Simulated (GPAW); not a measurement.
## How PbSe (Clausthalite) absorbs and reflects light

Aim: the dielectric function of PbSe (Clausthalite), and the optical constants that follow from it.

Main program and level: GPAW 26.7.0; DFT, PBE, plane-wave PAW (GPAW data sets), scalar-relativistic, RPA, optical limit.

## 1. The structure

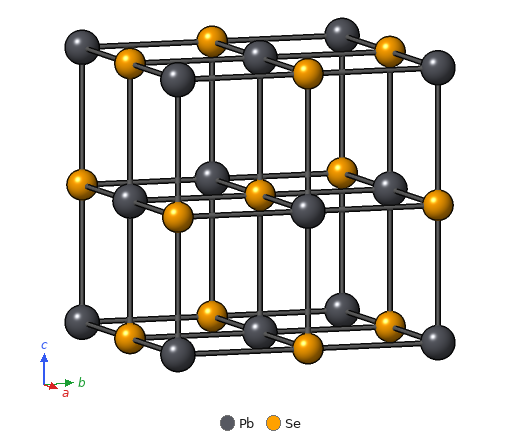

The starting structure, seen slightly off an axis (lead dark grey, selenium orange). This picture shows the conventional cell, with its axes. Some periodic images of atoms are drawn too.

As a file:

```xyz
2
Lattice="0.0000 3.0606 3.0606 3.0606 0.0000 3.0606 3.0606 3.0606 0.0000" Properties=species:S:1:pos:R:3 pbc="T T T"
Pb    0.0000    0.0000    0.0000
Se    3.0606    3.0606    3.0606
```

## 2. Dielectric function, RPA

Local fields let the induced charge screen the field inside the cell, which as a rule lowers ε, most along directions where the density is uneven.

Input file df.py:

```python
from gpaw.response.df import DielectricFunction

df = DielectricFunction('full.gpw', frequencies={'type': 'nonlinear', 'domega0': 0.03, 'omega2': 8},
                        ecut=50,
                        eta=0.15,
                        nbands=38,
                        txt='df.txt')
for direction in ['x']:
    df.get_dielectric_function(xc='RPA', direction=direction, filename=f'df_{direction}.csv')
```

The run is started by

```
> OMP_NUM_THREADS=1 python df.py
```

The log of the run:

```text
Using integrator: PointIntegrator
NonLinearFrequencyDescriptor(from 0.000 to 49.845 eV, 465 points)
Nonperiodic BCs:  [False False False]
Using integrator: PointIntegrator
NonLinearFrequencyDescriptor(from 0.000 to 49.845 eV, 465 points)
Nonperiodic BCs:  [False False False]

Calculating chi0 body with:
    Ground state adapter containing:
    Number of spins: 1
    Number of kpoints: 1000
    Number of irreducible kpoints: 47
    Number of completely occupied states: 10
    Number of partially occupied states: 10

    Linear response parametrization:
    q_c: [0.0, 0.0, 0.0]
    Number of frequency points: 465
    Planewave cutoff: 50.0
    Number of bands: 38
    Number of planewaves: 59
    Broadening (eta): 0.15

Integrating chi0 body.

Symmetries of q_c:
    Direct symmetries (Uq -> q): 48
    Indirect symmetries (TUq -> q): 0
In total 48 allowed symmetries.

47 groups of equivalent kpoints. 95.3% reduction.

Integral kind: spectral function

Calculating chi0 optical extensions with:
    Ground state adapter containing:
    Number of spins: 1
    Number of kpoints: 1000
    Number of irreducible kpoints: 47
    Number of completely occupied states: 10
    Number of partially occupied states: 10

    Linear response parametrization:
    Number of frequency points: 465
    Planewave cutoff: 50.0
    Number of bands: 38
    Number of planewaves: 59
    Broadening (eta): 0.15
Integrating chi0 head and wings.

Symmetries of q_c:
    Direct symmetries (Uq -> q): 48
    Indirect symmetries (TUq -> q): 0
In total 48 allowed symmetries.

47 groups of equivalent kpoints. 95.3% reduction.

Integral kind: spectral function wings
```

Wall time 8.6 s (1 thread of AMD EPYC 9R14 (Zen 4), shared host); peak memory 0.31 GiB.

This step gave:

```
electronic dielectric constant ε∞, mean over x, y and z (by symmetry where fewer were run) : 27.40
main peak of Im epsilon, first axis                                                        : 2.391 eV
```

Values under the direct gap are tails of Lorentzian lines. Table of Im ε, E ∥ x by photon energy; read off at these points:

```tsv
photon energy (eV)	Im ε, E ∥ x
0.00	0
0.24	7.94
0.50	2.57
1.00	3.60
1.50	11.1
2.00	21.2
2.39	50.2
2.50	43.5
3.00	16.5
3.50	17.5
4.00	7.00
4.50	4.99
5.00	3.52
5.50	3.05
6.00	2.40
6.50	2.36
7.00	2.64
7.50	2.32
8.00	2.79
8.50	2.49
9.00	1.97
9.50	1.57
10.00	1.69
10.50	1.32
11.00	1.29
11.50	1.16
12.00	1.06
12.50	0.963
13.00	1.07
13.50	0.868
```

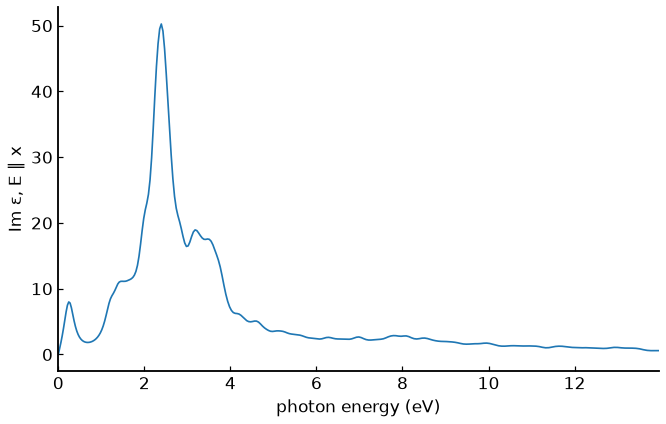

Im ε, E ∥ x against photon energy.

Table of Re ε, E ∥ x by photon energy:

```tsv
photon energy (eV)	Re ε, E ∥ x
0	27.4
1	24.6
2	30.0
3	-3.61
4	-9.29
5	-3.68
6	-1.84
7	-0.893
8	-0.670
9	-0.897
10	-0.738
11	-0.443
12	-0.331
13	-0.238
```

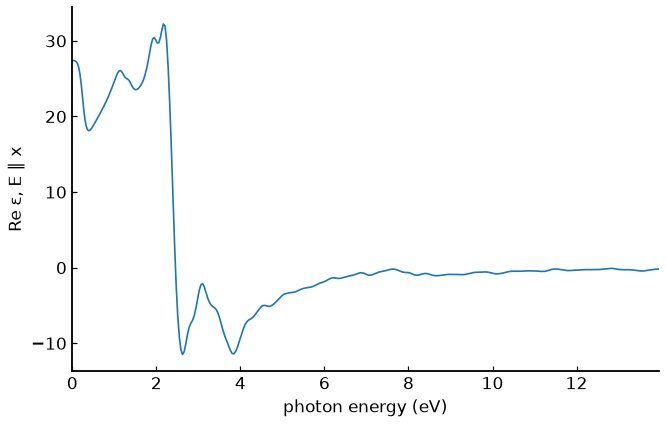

Re ε, E ∥ x, plotted against photon energy.

Values under the direct gap are tails of Lorentzian lines. The loss function −Im 1/ε at q → 0, E ∥ x by energy loss; read off at these points:

```tsv
energy loss (eV)	loss function −Im 1/ε at q → 0, E ∥ x
0.0	0
1.0	0.00580
2.0	0.0157
3.0	0.0579
4.0	0.0518
5.0	0.136
6.0	0.262
7.0	0.340
8.0	0.339
9.0	0.420
10.0	0.496
11.0	0.693
11.4	0.912
12.0	0.860
12.7	1.05
13.0	0.891
```

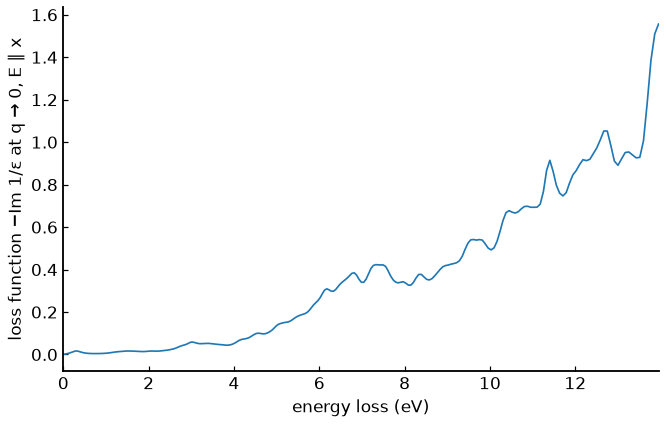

Loss function −Im 1/ε at q → 0, E ∥ x against energy loss.

The reflectivity at normal incidence, E ∥ x has structure finer than the step of the table below, so its rows give means over 1 eV, whole bins alone (the curve runs from 0 to 14.0 eV). Peaks (eV: height): 2.6: 67.9, 3.9: 71.5, 8.7: 35.0, 13.7: 34.4.

Reflectivity at normal incidence, E ∥ x against photon energy; means over each step:

```tsv
photon energy (eV)	reflectivity at normal incidence, E ∥ x (%)
1	43.9
2	54.3
3	60.1
4	66.1
5	57.1
6	44.2
7	31.1
8	29.3
9	33.7
10	30.5
11	27.0
12	24.6
13	23.8
```

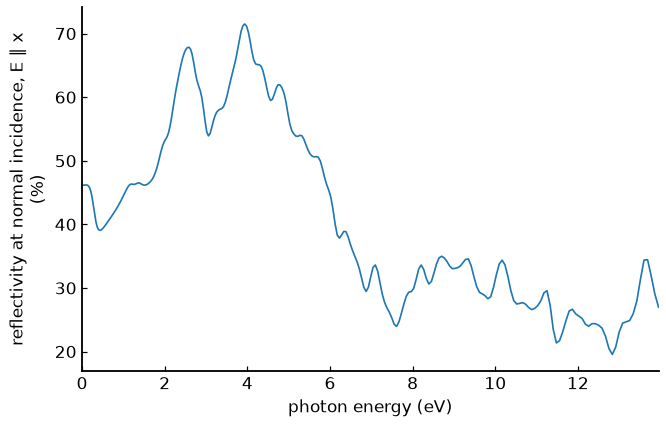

Reflectivity at normal incidence, E ∥ x against photon energy.

The refractive index n and extinction k by photon energy:

```tsv
photon energy (eV)	n	k
0	5.23	0
1	4.98	0.362
2	5.77	1.84
3	2.57	3.20
4	1.08	3.23
5	0.840	2.09
6	0.769	1.56
7	0.972	1.36
8	1.05	1.33
9	0.796	1.24
10	0.745	1.14
11	0.679	0.951
12	0.624	0.849
13	0.655	0.817
```

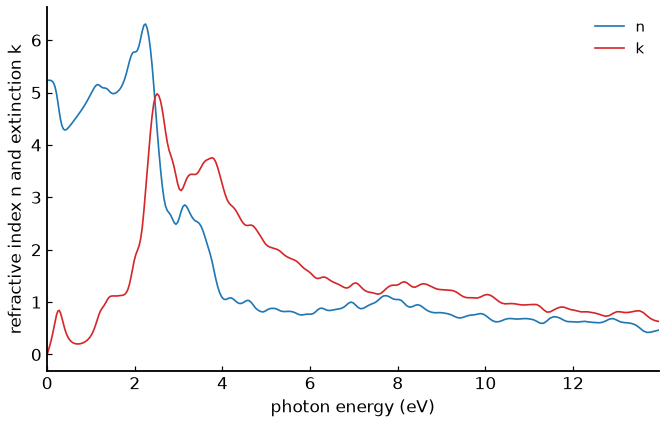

Refractive index n and extinction k, plotted against photon energy.

From ε follow the optical constants at some laser and lamp lines:

```tsv
wavelength (nm)	n	k	R (%)	1/α
1550	4.69	0.216	42.1	570 nm
800	4.99	1.116	46.2	57 nm
532	5.99	4.005	63.1	11 nm
450	2.73	3.994	63.4	9.0 nm
365	2.54	3.442	58.3	8.4 nm
248	0.84	2.095	56.8	9.4 nm
193	0.84	1.434	38.3	11 nm
```

Below the direct gap, k and the depth come from the tails of the Lorentzian lines, not from transitions.

## 3. Outcome

* electronic dielectric constant ε∞, mean over x, y and z (by symmetry where fewer were run) (RPA): 27.4
* main peak of Im epsilon, first axis: 2.39 eV

At this level (PBE, RPA) PbSe has ε∞ = 27.4 and n = 4.69 at 1550 nm, and Im ε peaks at 2.4 eV. Local fields change the static value along x from 29.19 to 27.40 (-6 %). Distinct maxima of Im ε, read by a parabola through the highest points, lie at 0.25 eV (8.0), 2.39 eV (50) and 3.19 eV (19). Excitons and phonon-assisted transitions are missing; PBE gaps are as a rule too small, which pulls the onset down and ε∞ up, while the missing spin-orbit coupling works the other way with such heavy atoms. Spin-orbit coupling is left out although heavy atoms are present. The sum runs over mesh points, so small or evenly spaced maxima can still be ripples of the mesh.

[Machine, clock and banner lines and Python warnings are left out of the logs.]

[Logs are printed without paths, hosts, clocks, repeated set-up lines and the standing remarks that a program may print on its own settings, such as how far it seeks lower states.]

[Hosts, paths, dates, database ids (printed as entryN), source tags and the programs' standing remarks are cut or masked in the printed files.]
